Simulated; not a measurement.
# Na₂S: vibrational heat capacity

Na₂S in the cubic space group Fm3̄m; a = 6.547 Å. The phonons behind the curve were computed with PBEsol by density-functional perturbation theory on 3 × 3 × 3 wavevectors (a plane-wave cutoff of 420 eV and 9 × 9 × 9 k-points).

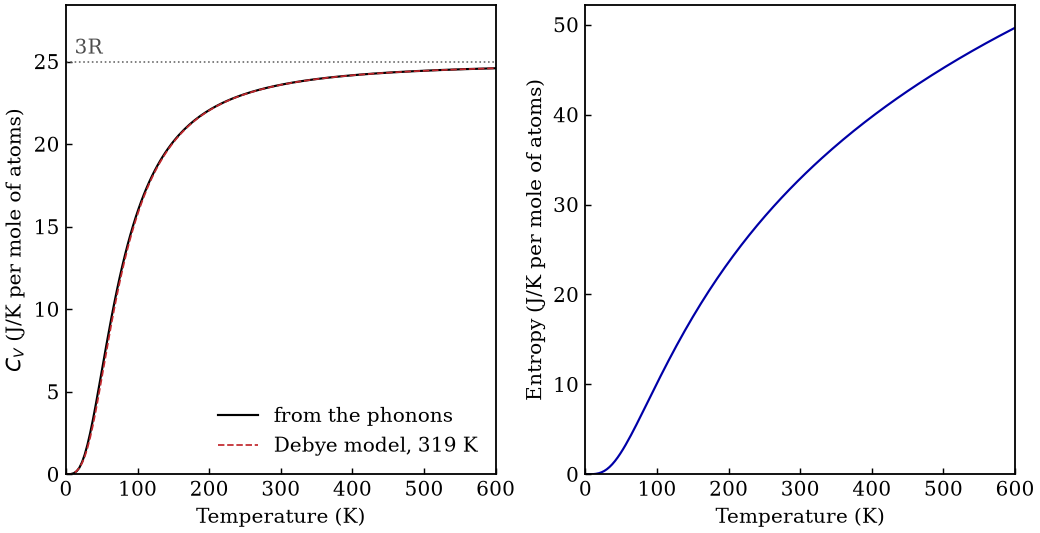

At 300 K the heat capacity is 23.6 J/K per mole of atoms, 95 % of the classical 3R = 24.9. Half of 3R is reached at 78 K and 90 % at 217 K. The highest phonon frequency is 278 cm⁻¹, which corresponds to 400 K: far below that temperature the stiffest modes are hardly excited. The dashed line is a Debye model with 319 K, taken from the second moment of the spectrum. It departs most near 49 K, where it is 0.4 J/K lower than the sum over the computed modes. The vibrational entropy at 300 K is 32.9 J/K per mole of atoms. The calculation is harmonic and at constant volume, so a measured heat capacity at constant pressure lies somewhat higher at high temperature.

Cost of the run (DFPT phonons, PBEsol, Na2S, 3 atoms, k-mesh 9×9×9, cutoff 420 eV, q-mesh 3×3×3): 97 s of wall time on 4 threads of Arm Neoverse V1, shared host.
